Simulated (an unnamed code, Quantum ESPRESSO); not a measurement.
# CsI (Pm-3m): third-order response, part 2 of 3

Aim: Raman and infrared lines of CsI (Pm-3m).

Quantum ESPRESSO 8.0 development, patched; DFT LDA, scalar-relativistic, plane waves, PseudoDojo norm-conserving pseudopotentials.

So far. Step 2 (A probe with smearing): A gap of 3.5 eV opens on this mesh, so the crystal is taken as an insulator; the start stands at -1.4 GPa. Step 4 (Ground state): The cell stands at -0.0030 GPa, close enough for phonons. The relaxed cell has a = 4.403 Å (conventional setting).

## Step 5: Zone-centre response

At q = 0 one unit cell holds all displacements; symmetry groups them into irreducible representations that are solved one by one. The response to a field gives ε∞ and the Born charges, which polar modes need. Third-order response adds the Raman tensors.

File ph.in:

```
phonons
 &inputph
    prefix='x',
    outdir='./tmp',
    fildyn='g.dyn',
    tr2_ph=1.0d-18,
    epsil=.true.,
    lraman=.true.,
    elop=.true.,
 /
0.000000000000 0.000000000000 0.000000000000
```

The run is started by

```sh
OMP_NUM_THREADS=1 mpirun -n 2 ph.x -nk 2 -in ph.in > ph.out
```

Log:

```text
[banners, grids, parts of the stress and lines that vanish by symmetry left out]
[banner, memory and clock lines left out]
Program PHONON v.8.0dev

     Dynamical matrices for q-points given in input
     (   1q-points):
       N         xq(1)         xq(2)         xq(3)
       1   0.000000000   0.000000000   0.000000000

     ./tmp/x.save/

     IMPORTANT: XC functional enforced from input :
     Exchange-correlation= PW
                           (   1   4   0   0   0   0   0)
     Any further DFT definition will be discarded
     Please, verify this is what you really want

     G-vector sticks info

     Reading collected, re-writing distributed wavefunctions in ./tmp/

     Number and degeneracy of irreps per q-point
       N         xq(1)         xq(2)         xq(3)   N irreps
       1   0.000000000   0.000000000   0.000000000       2
        3   3

     Calculation of q =    0.0000000   0.0000000   0.0000000

     phonons

     bravais-lattice index     =            1
     lattice parameter (alat)  =       8.3196  a.u.
     unit-cell volume          =     575.8506 (a.u.)^3
     number of atoms/cell      =            2
     number of atomic types    =            2
     kinetic-energy cut-off    =      70.0000  Ry
     charge density cut-off    =     280.0000  Ry
     convergence threshold     =      1.0E-18
     beta                      =       0.7000
     number of iterations used =            4
     Exchange-correlation= PW
                           (   1   4   0   0   0   0   0)

     celldm(1)=    8.31962  celldm(2)=    0.00000  celldm(3)=    0.00000
     celldm(4)=    0.00000  celldm(5)=    0.00000  celldm(6)=    0.00000

     crystal axes: (cart. coord. in units of alat)
               a(1) = (  1.0000  0.0000  0.0000 )
               a(2) = (  0.0000  1.0000  0.0000 )
               a(3) = (  0.0000  0.0000  1.0000 )

     reciprocal axes: (cart. coord. in units 2 pi/alat)
               b(1) = (  1.0000  0.0000  0.0000 )
               b(2) = (  0.0000  1.0000  0.0000 )
               b(3) = (  0.0000  0.0000  1.0000 )

     Atoms inside the unit cell:

     Cartesian axes

     site n.  atom      mass           positions (alat units)
        1  Cs    132.9055   tau(    1) = (    0.00000    0.00000    0.00000  )
        2  I     126.9045   tau(    2) = (    0.50000    0.50000    0.50000  )

     Computing dynamical matrix for
                    q = (   0.0000000   0.0000000   0.0000000 )

     49 Sym.Ops. (with q -> -q+G )

     G cutoff =  490.9134  (  45553 G-vectors)     FFT grid: ( 45, 45, 45)
     number of k points=    10
                       cart. coord. in units 2pi/alat
        k(    1) = (   0.0000000   0.0000000   0.0000000), wk =   0.0312500
        k(    2) = (   0.0000000   0.0000000   0.2500000), wk =   0.1875000
        k(    3) = (   0.0000000   0.0000000  -0.5000000), wk =   0.0937500
        [... further k-points left out ...]

     PseudoPot. # 1 for Cs read from file:
     ./pseudo/Cs.upf
     Pseudo is Norm-conserving + core correction, Zval =  9.0

     PseudoPot. # 2 for I  read from file:
     ./pseudo/I.upf
     Pseudo is Norm-conserving + core correction, Zval =  7.0

     Mode symmetry, O_h (m-3m)  point group:

     Electric field:
     Dielectric constant
     Born effective charges as d Force / d E
     Raman tensor
     Electro-optic tensor

     Atomic displacements:
     There are    2 irreducible representations

     Representation     1      3 modes -  To be done

     Representation     2      3 modes -  To be done

     Alpha used in Ewald sum =   2.8000

     Electric Fields Calculation

     The passes end when |ddv_scf|^2 is under  6.1E-20 (on this mesh; tr2_ph alone asks  1.0E-18)

      iter #   1   av.it.:   5.9
      thresh= 1.000E-02 alpha_mix =  0.700 |ddv_scf|^2 =  1.956E-07

      [... iterations left out ...]
      iter #   8   av.it.:  12.3
      thresh= 5.303E-10 alpha_mix =  0.700 |ddv_scf|^2 =  3.239E-20

     End of electric fields calculation

          Dielectric constant in cartesian axis

          (       3.802585025       0.000000000       0.000000000 )
          (       0.000000000       3.802585025       0.000000000 )
          (       0.000000000       0.000000000       3.802585025 )

          Effective charges (d Force / dE) in cartesian axis without acoustic sum rule applied (asr)

           atom    1  Cs    Mean Z*:        1.32546
      Ex  (        1.32546        0.00000        0.00000 )
      Ey  (        0.00000        1.32546        0.00000 )
      Ez  (        0.00000        0.00000        1.32546 )
           atom    2  I     Mean Z*:       -1.38805
      Ex  (       -1.38805        0.00000        0.00000 )
      Ey  (        0.00000       -1.38805        0.00000 )
      Ez  (        0.00000        0.00000       -1.38805 )

          Effective charges Sum: Mean:       -0.06259
             -0.06259        0.00000        0.00000
              0.00000       -0.06259        0.00000
              0.00000        0.00000       -0.06259

          Effective charges (d Force / dE) in cartesian axis with asr applied:
           atom    1  Cs    Mean Z*:        1.35676
      E*x (        1.35676        0.00000        0.00000 )
      E*y (        0.00000        1.35676        0.00000 )
      E*z (        0.00000        0.00000        1.35676 )
           atom    2  I     Mean Z*:       -1.35676
      E*x (       -1.35676        0.00000        0.00000 )
      E*y (        0.00000       -1.35676        0.00000 )
      E*z (        0.00000        0.00000       -1.35676 )

     Calling punch_plot_e
     Writing on file  drho

     Computing Pc [DH,Drho] |psi>

     Derivative coefficient:  0.001000    Threshold: 1.00E-12
     Message from routine dhdrhopsi:
     some bands at k + dk did not converge to eth_ns: the Raman tensors may be inaccurate, compare with a run at another eth_ns or dek
     Non-scf  u_k: avg # of iterations = 20.0
     Non-scf Du_k: avg # of iterations = 29.1

          Dielectric constant from finite-differences

          (       3.802600983       0.000000000       0.000000000 )
          (       0.000000000       3.802600983       0.000000000 )
          (       0.000000000       0.000000000       3.802600983 )

              Electro-optic tensor is defined as
            the derivative of the dielectric tensor
              with respect to one electric field
                 units are Rydberg a.u.

            to obtain the static chi^2 multiply by 1/2

            to convert to pm/Volt multiply per 2.7502

          Electro-optic tensor in cartesian axis:

          (       0.000000000       0.000000000       0.000000000 )
          (       0.000000000       0.000000000       0.000000000 )
          (       0.000000000       0.000000000       0.000000000 )

          (       0.000000000       0.000000000       0.000000000 )
          (       0.000000000       0.000000000       0.000000000 )
          (      -0.000000000       0.000000000       0.000000000 )

          (       0.000000000       0.000000000       0.000000000 )
          (       0.000000000       0.000000000       0.000000000 )
          (       0.000000000       0.000000000       0.000000000 )

          Electro-optic tensor: contribution #   1

          (       0.000000000       0.000000000       0.000000000 )
          (       0.000000000       0.000000000       0.000000000 )
          (       0.000000000       0.000000000       0.000000000 )

          (       0.000000000       0.000000000      -0.000000000 )
          (       0.000000000       0.000000000       0.000000000 )
          (      -0.000000000       0.000000000       0.000000000 )

          (       0.000000000       0.000000000       0.000000000 )
          (       0.000000000       0.000000000       0.000000000 )
          (       0.000000000       0.000000000       0.000000000 )

          Electro-optic tensor: contribution #   2

          (       0.000000000       0.000000000       0.000000000 )
          (       0.000000000       0.000000000       0.000000000 )
          (       0.000000000       0.000000000       0.000000000 )

          (       0.000000000       0.000000000       0.000000000 )
          (       0.000000000       0.000000000       0.000000000 )
          (       0.000000000       0.000000000       0.000000000 )

          (       0.000000000       0.000000000       0.000000000 )
          (       0.000000000       0.000000000       0.000000000 )
          (       0.000000000       0.000000000       0.000000000 )

     Computing Second order response

      iter #   1   av.it.:   8.8
      thresh= 1.000E-02 alpha_mix =  0.700 |ddv_scf|^2 =  3.698E-07

      [... iterations left out ...]
      iter #  10   av.it.:  11.8
      thresh= 3.923E-11 alpha_mix =  0.700 |ddv_scf|^2 =  5.393E-21

          Raman tensor (au^-1) in cartesian axis

           atom      1
          (       0.000000000       0.000000000       0.000000000 )
          (       0.000000000       0.000000000      -0.000000000 )
          (       0.000000000      -0.000000000       0.000000000 )

          (       0.000000000       0.000000000       0.000000000 )
          (       0.000000000       0.000000000       0.000000000 )
          (       0.000000000       0.000000000       0.000000000 )

          (       0.000000000       0.000000000       0.000000000 )
          (       0.000000000       0.000000000       0.000000000 )
          (       0.000000000       0.000000000       0.000000000 )

           atom      2
          (       0.000000000       0.000000000       0.000000000 )
          (       0.000000000       0.000000000       0.000000000 )
          (       0.000000000       0.000000000       0.000000000 )

          (       0.000000000       0.000000000      -0.000000000 )
          (       0.000000000       0.000000000       0.000000000 )
          (      -0.000000000       0.000000000       0.000000000 )

          (       0.000000000       0.000000000       0.000000000 )
          (       0.000000000       0.000000000       0.000000000 )
          (       0.000000000       0.000000000       0.000000000 )

     Raman tensor (A^2)

     atom #    1    pol.  1
      0.000000000000E+00      0.000000000000E+00      0.000000000000E+00
      0.000000000000E+00      0.000000000000E+00     -0.905777060967E-21
      0.000000000000E+00     -0.905777060967E-21      0.000000000000E+00
     atom #    1    pol.  2
      0.000000000000E+00      0.000000000000E+00      0.181155412193E-20
      0.000000000000E+00      0.000000000000E+00      0.000000000000E+00
[...]
atom #    1    pol.  3
[...]
atom #    2    pol.  1
[...]
atom #    2    pol.  2
[...]
atom #    2    pol.  3
[...]
0.000000000000E+00      0.000000000000E+00      0.000000000000E+00

     Representation #   1 modes #   1   2   3

     Self-consistent Calculation

     The passes end when |ddv_scf|^2 is under  6.1E-20 (on this mesh; tr2_ph alone asks  1.0E-18)

      iter #   1   av.it.:   4.6
      thresh= 1.000E-02 alpha_mix =  0.700 |ddv_scf|^2 =  8.811E-08

      [... iterations left out ...]
      iter #   8   av.it.:  11.8
      thresh= 3.120E-10 alpha_mix =  0.700 |ddv_scf|^2 =  3.568E-20

     End of self-consistent calculation

     Convergence has been achieved

     Representation #   2 modes #   4   5   6

     Self-consistent Calculation

     The passes end when |ddv_scf|^2 is under  6.1E-20 (on this mesh; tr2_ph alone asks  1.0E-18)

      iter #   1   av.it.:   5.6
      thresh= 1.000E-02 alpha_mix =  0.700 |ddv_scf|^2 =  1.677E-07

      [... iterations left out ...]
      iter #   9   av.it.:  12.1
      thresh= 2.626E-11 alpha_mix =  0.700 |ddv_scf|^2 =  4.392E-21

     End of self-consistent calculation

     Convergence has been achieved

     Number of q in the star =    1
     List of q in the star:
          1   0.000000000   0.000000000   0.000000000

          Dielectric constant in cartesian axis

          (       3.802585025       0.000000000       0.000000000 )
          (       0.000000000       3.802585025       0.000000000 )
          (       0.000000000       0.000000000       3.802585025 )

          Effective charges (d Force / dE) in cartesian axis without acoustic sum rule applied (asr)

           atom    1  Cs    Mean Z*:        1.32546
      Ex  (        1.32546        0.00000        0.00000 )
      Ey  (        0.00000        1.32546        0.00000 )
      Ez  (        0.00000        0.00000        1.32546 )
           atom    2  I     Mean Z*:       -1.38805
      Ex  (       -1.38805        0.00000        0.00000 )
      Ey  (        0.00000       -1.38805        0.00000 )
      Ez  (        0.00000        0.00000       -1.38805 )

          Effective charges Sum: Mean:       -0.06259
             -0.06259        0.00000        0.00000
              0.00000       -0.06259        0.00000
              0.00000        0.00000       -0.06259

          Effective charges (d Force / dE) in cartesian axis with asr applied:
           atom    1  Cs    Mean Z*:        1.35676
      E*x (        1.35676        0.00000        0.00000 )
      E*y (        0.00000        1.35676        0.00000 )
      E*z (        0.00000        0.00000        1.35676 )
           atom    2  I     Mean Z*:       -1.35676
      E*x (       -1.35676        0.00000        0.00000 )
      E*y (        0.00000       -1.35676        0.00000 )
      E*z (        0.00000        0.00000       -1.35676 )

     Diagonalizing the dynamical matrix

     q = (    0.000000000   0.000000000   0.000000000 )

 **************************************************************************
     freq (    1) =       0.007189 [THz] =       0.239808 [cm-1]
     freq (    2) =       0.007189 [THz] =       0.239808 [cm-1]
     freq (    3) =       0.007189 [THz] =       0.239808 [cm-1]
     freq (    4) =       2.032588 [THz] =      67.799834 [cm-1]
     freq (    5) =       2.032588 [THz] =      67.799834 [cm-1]
     freq (    6) =       2.032588 [THz] =      67.799834 [cm-1]
 **************************************************************************

     Mode symmetry, O_h (m-3m)  point group:

     freq (   1-   3) =          0.2  [cm-1]   --> T_1u G_15  G_4- I
     freq (   4-   6) =         67.8  [cm-1]   --> T_1u G_15  G_4- I
```

Numbers from this step:

- miss of the charge sum rule: 0.06259 e
- largest acoustic frequency at the zone centre before the sum rule: 0.24 cm⁻¹
- highest optical zone-centre mode (no LO-TO term): 67.8 cm⁻¹
- lowest optical zone-centre mode: 67.8 cm⁻¹
- mean high-frequency dielectric constant: 3.803
- largest Born charge in size (third of the trace): 1.388 e

Born charge (rows field, columns displacement), before the sum rule (e), principal values of the symmetric part by kind of site:

```
atom  atoms with these values    low  middle   high   mean
 Cs1                        1   1.33    1.33   1.33   1.33
  I2                        1  -1.39   -1.39  -1.39  -1.39
```

In full for I2:

```
-1.39  0.00  0.00
 0.00 -1.39  0.00
 0.00  0.00 -1.39
```

High-frequency dielectric tensor:

```
3.80 0.00 0.00
0.00 3.80 0.00
0.00 0.00 3.80
```

The acoustic modes at Γ come out as far as 0.2 cm⁻¹ from zero, where they should vanish, a small numerical error; the Born charges miss their sum rule by 0.063 e, too much: mesh or cutoff is short for the field response.

## Step 6: Modes with the sum rule

A rigid shift of the crystal must cost nothing, but grids and finite bases break this; the acoustic sum rule is imposed before the matrix is diagonalised again. With Born charges the intensities follow, and the static dielectric tensor.

File dynmat.in:

```
 &input
    fildyn='g.dyn',
    asr='simple',
    fileig='dynmat.eig',
    lperm=.true.,
 /
```

The run is started by

```sh
dynmat.x -in dynmat.in > dynmat.out
```

Log:

```text
[banner, memory and clock lines left out]
Program DYNMAT v.8.0dev

     Reading Dynamical Matrix from file g.dyn
     ...Force constants read
     ...epsilon and Z* read
     ...Raman cross sections read
     A direction for q was not specified:TO-LO splitting will be absent

     Polarizability (A^3 units)
     multiply by 0.517011 for Clausius-Mossotti correction (not under assume_isolated = 'mt')
        19.031026    0.000000    0.000000
         0.000000   19.031026    0.000000
         0.000000    0.000000   19.031026

     IR activities are in (D/A)^2/amu units

# mode   [cm-1]    [THz]      IR
    1     -0.00   -0.0000    0.0000
    2      0.00    0.0000    0.0000
    3      0.00    0.0000    0.0000
    4     67.80    2.0326    0.6542
    5     67.80    2.0326    0.6542
    6     67.80    2.0326    0.6542

Electronic dielectric permittivity tensor (relative, adimensional)
         3.802585    0.000000    0.000000
         0.000000    3.802585    0.000000
         0.000000    0.000000    3.802585

 ... with zone-center polar mode contributions
         7.359676   -0.000000   -0.000000
        -0.000000    7.359676   -0.000000
        -0.000000   -0.000000    7.359676
```

This step gave:

| Quantity | Value |
| --- | --- |
| mean static dielectric constant | 7.360 |

Unit eigenvectors of the mass-weighted matrix after the sum rule; no LO-TO term. The modes at Γ (shares of kinetic energy by element, %):

```
mode  frequency (cm⁻¹)  symmetry  Cs %  I %
   1               0.0  acoustic    51   49
   2               0.0  acoustic    51   49
   3               0.0  acoustic    51   49
   4              67.8       T1u    49   51
   5              67.8       T1u    49   51
   6              67.8       T1u    49   51
```

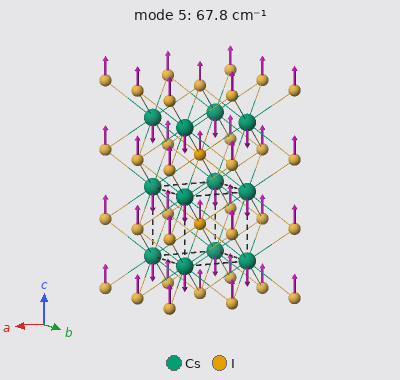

Displacement patterns of mode 5 at Γ; arrows are exaggerated. 1×1×2 cells are drawn. Some periodic images of atoms are drawn too.

Degenerate modes summed, no LO-TO term. Infrared lines, with heights relative to the strongest:

```
position (cm⁻¹)  lines merged  label  IR intensity, relative
             68             3    T1u                     100
```

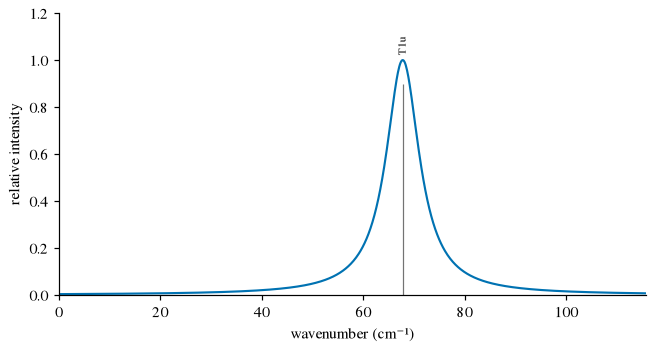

The infrared spectrum, broadened with Lorentzians of width 8 cm⁻¹; bars mark the lines.

Static dielectric tensor (ions relaxed, fixed cell):

```
7.36 0.00 0.00
0.00 7.36 0.00
0.00 0.00 7.36
```

The rule moves no optical mode by more than 0.1 cm⁻¹.

## Step 7: Sum rules set otherwise: a sum rule for molecules or wires on a crystal

This rule also removes rotations, which suits molecules and not a crystal; it is tried to see the harm.

File dynmat.in:

```
 &input
    fildyn='g.dyn',
    asr='zero-dim',
    fileig='dynmat.eig',
    lperm=.true.,
 /
```

The run is started by

```sh
dynmat.x -in dynmat.in > dynmat.out
```

Log:

```text
[banner, memory and clock lines left out]
Program DYNMAT v.8.0dev

     Reading Dynamical Matrix from file g.dyn
     ...Force constants read
     ...epsilon and Z* read
     ...Raman cross sections read
     Warning: this looks like a crystal, not a molecule in a box: use asr = 'crystal'
     Acoustic Sum Rule: || Z*(ASR) - Z*(orig)|| =    7.665832E-02
     Acoustic Sum Rule: ||dyn(ASR) - dyn(orig)||=    6.388346E-02
     Message from routine dynmat:
     WARNING: the charges keep any dipole. Ignore the strengths of the modes set to zero; with q typed a rigid rotation may get a frequency
     A direction for q was not specified:TO-LO splitting will be absent

     Polarizability (A^3 units)
     multiply by 0.517011 for Clausius-Mossotti correction (not under assume_isolated = 'mt')
        19.031026    0.000000    0.000000
         0.000000   19.031026    0.000000
         0.000000    0.000000   19.031026

     IR activities are in (D/A)^2/amu units

# mode   [cm-1]    [THz]      IR
    1     -0.00   -0.0000    0.2045
    2     -0.00   -0.0000    0.2245
    3     -0.00   -0.0000    0.0111
    4      0.00    0.0000    0.4227
    5      0.00    0.0000    0.4455
    6     67.80    2.0326    0.6542

Electronic dielectric permittivity tensor (relative, adimensional)
         3.802585    0.000000    0.000000
         0.000000    3.802585    0.000000
         0.000000    0.000000    3.802585

 ... with zone-center polar mode contributions
         4.988267    1.185682    1.185682
         1.185682    4.988267    1.185682
         1.185682    1.185682    4.988267
```

The program raised no error, yet the settings are not those of a careful run.

The fault: a sum rule for molecules or wires on a crystal; 2 optical modes are projected out to zero frequency, as if they were rotations, and the static dielectric tensor is spoilt.

For a crystal the rule has to be 'simple' or 'crystal'.

Zone-centre frequencies as printed; negative means imaginary. Modes:

| mode | frequency (cm⁻¹) |
| --- | --- |
| 1 | 0 |
| 2 | 0 |
| 3 | 0 |
| 4 | 0 |
| 5 | 0 |
| 6 | 67.8 |

(Continued in part 3 of 3.)

[Host names and launcher messages were left out of these logs when they were recorded.]

[Logs are printed without paths, hosts, clocks, repeated set-up lines and the standing remarks that a program may print on its own settings, such as how far it seeks lower states.]

[Hosts, paths, dates, database ids (printed as entryN), source tags and the programs' standing remarks are cut or masked in the printed files.]
